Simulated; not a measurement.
**Ge₂H₄ (triplet): one geometry, many settings**

What do other methods and options give for Ge₂H₄ (triplet) at this geometry, and how long do they take?

Method: the settings change from run to run; program: unnamed code, Gaussian basis.

15 further runs of the same task are left out: 4 that didn't finish, 11 set aside as unsound or not needed.

## 1. What is computed

The geometry is a PBE0/def2-TZVP stationary point (not a proven minimum). No spin-orbit coupling is included. The filled d shell of Ge may be among the frozen orbitals whatever the setting's name suggests; the logs give the count.

6 atoms, charge 0, spin multiplicity 3.

Atoms are counted from 1 here; the program's logs count them from 0.

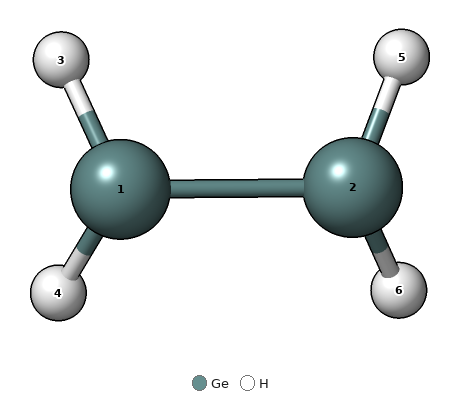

The geometry (germanium teal, hydrogen white); atoms are numbered from 1 in the order of the file.

## 2. HF/cc-pVDZ

Contents of in.yaml:

```yaml
crystal:
  periodic: [false, false, false]
  atoms:
    - {symbol: Ge, position_ang: [0.019165, 0.000000, 1.227623]}
    - {symbol: Ge, position_ang: [0.019165, 0.000000, -1.227623]}
    - {symbol: H, position_ang: [-0.690593, 1.252282, 1.800430]}
    - {symbol: H, position_ang: [-0.690593, -1.252282, 1.800430]}
    - {symbol: H, position_ang: [-0.690593, 1.252282, -1.800430]}
    - {symbol: H, position_ang: [-0.690593, -1.252282, -1.800430]}
basis:
  gaussian: {orbitals: cc-pVDZ, fitting: {mean_field: def2-universal-jkfit}}
magnetization: {spin_polarized: true, initial_magnetization: 2}
hamiltonian: {xc: hf, pseudopotentials: {relativity: scalar}}
output: {forces: true, orbitals: {seedname: orbitals}}
```

The run is started by

```
> dft run in.yaml --threads 1 --pin off --events-out ev --progress --plain --max-ram 2393MiB
```

Log:

```text
Functional definition: HF
  name "HF"
  cite "Fock, Z. Phys. 61, 126 (1930) doi:10.1007/BF01340294"
  parent pbe
  exchange = exact_x
  correlation = 0
604 factors; integrals over basis functions are off by at most 3.7e-1 eV
mean field evaluation 1: about -113937.5822 eV, gradient 8.5e0 eV
mean field evaluation 2: about -113938.4984 eV, gradient 3.0e0 eV
mean field evaluation 4: about -113938.6697 eV, gradient 3.9e-1 eV
mean field evaluation 8: about -113938.6753 eV, gradient 1.9e-5 eV
mean field -113938.67531737 eV, -4187.1690875054 hartree, gradient 1.9e-5 eV, S^2 2.009792; 0 other end points of the search recorded, 0 dependent functions left out
the calculation of the forces begins
reference -113938.67531737 eV, -4187.1690875054 hartree; 35, 33 occupied and 39, 41 virtual orbitals, 604 factors
Total energy: -113938.67531737 eV, -4187.1690875054 hartree
Relativity: scalar
Atom 0 at     0.019165     0.000000     1.227623 Å, force    -0.229161     0.000000     0.242957 eV/Å
Atom 1 at     0.019165     0.000000    -1.227623 Å, force    -0.229161     0.000000    -0.242957 eV/Å
Atom 2 at    -0.690593     1.252282     1.800430 Å, force     0.114580    -0.157711    -0.075646 eV/Å
Atom 3 at    -0.690593    -1.252282     1.800430 Å, force     0.114580     0.157711    -0.075646 eV/Å
Atom 4 at    -0.690593     1.252282    -1.800430 Å, force     0.114580    -0.157711     0.075646 eV/Å
Atom 5 at    -0.690593    -1.252282    -1.800430 Å, force     0.114580     0.157711     0.075646 eV/Å
Dipole moment:     0.081668    -0.000000    -0.000000 e Å
```

Run time: 1.3 s. Hardware: 1 thread of Arm Neoverse V2, shared host.

From the report: ⟨S²⟩ of the determinant 2.010 (pure triplet: 2.00).

## 3. CISD/cc-pVDZ

Edit in.yaml of step 2 so:

```diff
@@ -10,5 +10,5 @@
 basis:
-  gaussian: {orbitals: cc-pVDZ, fitting: {mean_field: def2-universal-jkfit}}
-magnetization: {spin_polarized: true, initial_magnetization: 2}
-hamiltonian: {xc: hf, pseudopotentials: {relativity: scalar}}
-output: {forces: true, orbitals: {seedname: orbitals}}
+  gaussian: {orbitals: cc-pVDZ}
+magnetization: {spin_polarized: false, initial_magnetization: 2}
+correlation: {active_space: {ras: {orbitals: [5, 2, 39], electrons: 12, max_holes: 2, max_particles: 2}, fixed_orbitals: true}}
+accuracy: high
```

The command is unchanged.

Log:

```text
Functional definition: HF
  name "HF"
  cite "Fock, Z. Phys. 61, 126 (1930) doi:10.1007/BF01340294"
  parent pbe
  exchange = exact_x
  correlation = 0
1633 factors; integrals over basis functions are off by at most 4.4e-9 eV
mean field evaluation 1: about -113006.1103 eV, gradient 1.0e1 eV
mean field evaluation 2: about -113006.1216 eV, gradient 1.0e1 eV
mean field evaluation 4: about -113007.1220 eV, gradient 1.0e0 eV
mean field evaluation 8: about -113007.1322 eV, gradient 2.3e-3 eV
mean field -113007.13223796 eV, -4152.9355107598 hartree, gradient 2.2e-8 eV, S^2 2.000000; 0 other end points of the search recorded, 0 dependent functions left out
reference -113007.13223796 eV, -4152.9355107598 hartree; 35, 33 occupied and 39, 41 virtual orbitals, 1633 factors
state -113012.28849471 eV, -4153.1249997001 hartree
Total energy: -113012.28849471 eV, -4153.1249997001 hartree
```

Wall time 8 s (1 thread of Arm Neoverse V2, shared host); peak memory 0.25 GiB.

From the report: 83,352 determinants.

## 4. CISD/cc-pVDZ

Edit in.yaml of step 3 so:

```diff
@@ -13,2 +13,3 @@
 correlation: {active_space: {ras: {orbitals: [5, 2, 39], electrons: 12, max_holes: 2, max_particles: 2}, fixed_orbitals: true}}
-accuracy: high
+scf: {lower_state_search: off}
+output: {forces: true}
```

Launched as before.

Log:

```text
Functional definition: HF
  name "HF"
  cite "Fock, Z. Phys. 61, 126 (1930) doi:10.1007/BF01340294"
  parent pbe
  exchange = exact_x
  correlation = 0
these checks for a lower state are left out or cut short: starts, cluster_reference, orbital_swaps, neighbouring_geometries, increment
826 factors; integrals over basis functions are off by at most 8.6e-4 eV
mean field evaluation 1: about -113006.1180 eV, gradient 1.0e1 eV
mean field evaluation 2: about -113006.1228 eV, gradient 1.0e1 eV
mean field evaluation 4: about -113007.1219 eV, gradient 1.0e0 eV
mean field evaluation 8: about -113007.1321 eV, gradient 2.2e-3 eV
mean field -113007.13206210 eV, -4152.9355042969 hartree, gradient 1.4e-6 eV, S^2 2.000000; 0 other end points of the search recorded, 0 dependent functions left out
reference -113007.13206210 eV, -4152.9355042969 hartree; 35, 33 occupied and 39, 41 virtual orbitals, 826 factors
state -113012.28831619 eV, -4153.1249931397 hartree
the calculation of the forces begins
Total energy: -113012.28831619 eV, -4153.1249931397 hartree
Atom 0 at     0.019165     0.000000     1.227623 Å, force    -0.016974    -0.000000     0.264803 eV/Å
Atom 1 at     0.019165     0.000000    -1.227623 Å, force    -0.016974    -0.000000    -0.264803 eV/Å
Atom 2 at    -0.690593     1.252282     1.800430 Å, force     0.008487     0.002028     0.005445 eV/Å
Atom 3 at    -0.690593    -1.252282     1.800430 Å, force     0.008487    -0.002028     0.005445 eV/Å
Atom 4 at    -0.690593     1.252282    -1.800430 Å, force     0.008487     0.002028    -0.005445 eV/Å
Atom 5 at    -0.690593    -1.252282    -1.800430 Å, force     0.008487    -0.002028    -0.005445 eV/Å
Dipole moment:     0.062388    -0.000000    -0.000000 e Å
Checks for a lower state left out: starts, cluster_reference, orbital_swaps, neighbouring_geometries, increment
```

Run time: 11 s. Hardware: 1 thread of Arm Neoverse V2, shared host.

From the report: 83,352 determinants.

## 5. MP2 on UHF/cc-pVDZ

Edit in.yaml of step 4 so:

```diff
@@ -11,4 +11,5 @@
   gaussian: {orbitals: cc-pVDZ}
-magnetization: {spin_polarized: false, initial_magnetization: 2}
-correlation: {active_space: {ras: {orbitals: [5, 2, 39], electrons: 12, max_holes: 2, max_particles: 2}, fixed_orbitals: true}}
+magnetization: {spin_polarized: true, initial_magnetization: 2}
+correlation: {method: mp2, electrons: outside_noble_gas}
+accuracy: high
 scf: {lower_state_search: off}
```

The command is unchanged.

Log:

```text
Functional definition: HF
  name "HF"
  cite "Fock, Z. Phys. 61, 126 (1930) doi:10.1007/BF01340294"
  parent pbe
  exchange = exact_x
  correlation = 0
these checks for a lower state are left out or cut short: starts, cluster_reference, orbital_swaps, neighbouring_geometries, increment
1633 factors; integrals over basis functions are off by at most 4.4e-9 eV
mean field evaluation 1: about -113006.1144 eV, gradient 8.5e0 eV
mean field evaluation 2: about -113006.1263 eV, gradient 8.5e0 eV
mean field evaluation 4: about -113007.2141 eV, gradient 9.3e-1 eV
mean field evaluation 8: about -113007.2341 eV, gradient 1.9e-4 eV
mean field evaluation 16: about -113007.2340 eV, gradient 1.9e-8 eV
mean field -113007.23397918 eV, -4152.9392496807 hartree, gradient 1.9e-8 eV, S^2 2.009926; 0 other end points of the search recorded, 0 dependent functions left out
28 core orbitals not correlated: weight in the atoms' cores, before any rotation towards them, 0.999 or more for the frozen orbitals, at most 0.000 for the correlated occupied ones
reference -113007.23397918 eV, -4152.9392496807 hartree; 7, 5 occupied and 39, 41 virtual orbitals, 1633 factors
second order -4.39437117 eV of doubles, -0.00000000 eV of singles
the calculation of the forces begins
Total energy: -113011.62835036 eV, -4153.1007398426 hartree
Atom 0 at     0.019165     0.000000     1.227623 Å, force    -0.039184     0.000000     0.252738 eV/Å
Atom 1 at     0.019165     0.000000    -1.227623 Å, force    -0.039184     0.000000    -0.252738 eV/Å
Atom 2 at    -0.690593     1.252282     1.800430 Å, force     0.019592    -0.015279    -0.006608 eV/Å
Atom 3 at    -0.690593    -1.252282     1.800430 Å, force     0.019592     0.015279    -0.006608 eV/Å
Atom 4 at    -0.690593     1.252282    -1.800430 Å, force     0.019592    -0.015279     0.006608 eV/Å
Atom 5 at    -0.690593    -1.252282    -1.800430 Å, force     0.019592     0.015279     0.006608 eV/Å
Dipole moment:     0.058504     0.000000     0.000000 e Å
Checks for a lower state left out: starts, cluster_reference, orbital_swaps, neighbouring_geometries, increment
```

It took 11 s on 1 thread of Arm Neoverse V2, shared host; peak memory 0.31 GiB.

From the report: ⟨S²⟩ of the determinant 2.010 (pure triplet: 2.00).

## 6. CISD/def2-mTZVP

Edit in.yaml of step 5 so:

```diff
@@ -10,7 +10,4 @@
 basis:
-  gaussian: {orbitals: cc-pVDZ}
-magnetization: {spin_polarized: true, initial_magnetization: 2}
-correlation: {method: mp2, electrons: outside_noble_gas}
-accuracy: high
-scf: {lower_state_search: off}
-output: {forces: true}
+  gaussian: {orbitals: def2-mTZVP}
+magnetization: {spin_polarized: false, initial_magnetization: 2}
+correlation: {active_space: {ras: {orbitals: [5, 2, 49], electrons: 12, max_holes: 2, max_particles: 2}, fixed_orbitals: true}}
```

Same command.

Log:

```text
Functional definition: HF
  name "HF"
  cite "Fock, Z. Phys. 61, 126 (1930) doi:10.1007/BF01340294"
  parent pbe
  exchange = exact_x
  correlation = 0
824 factors; integrals over basis functions are off by at most 6.9e-4 eV
mean field evaluation 1: about -113007.5112 eV, gradient 1.1e1 eV
mean field evaluation 2: about -113007.5113 eV, gradient 1.1e1 eV
mean field evaluation 4: about -113008.5463 eV, gradient 2.6e0 eV
mean field evaluation 8: about -113008.5682 eV, gradient 2.0e-3 eV
mean field -113008.56824461 eV, -4152.9882830307 hartree, gradient 9.4e-7 eV, S^2 2.000000; 0 other end points of the search recorded, 0 dependent functions left out
reference -113008.56824461 eV, -4152.9882830307 hartree; 35, 33 occupied and 49, 51 virtual orbitals, 824 factors
state -113013.09970096 eV, -4153.1548109800 hartree
Total energy: -113013.09970096 eV, -4153.1548109800 hartree
```

Run time: 8.5 s. Hardware: 1 thread of Arm Neoverse V2, shared host.

From the report: 131,192 determinants.

[end of part 1 of 2]
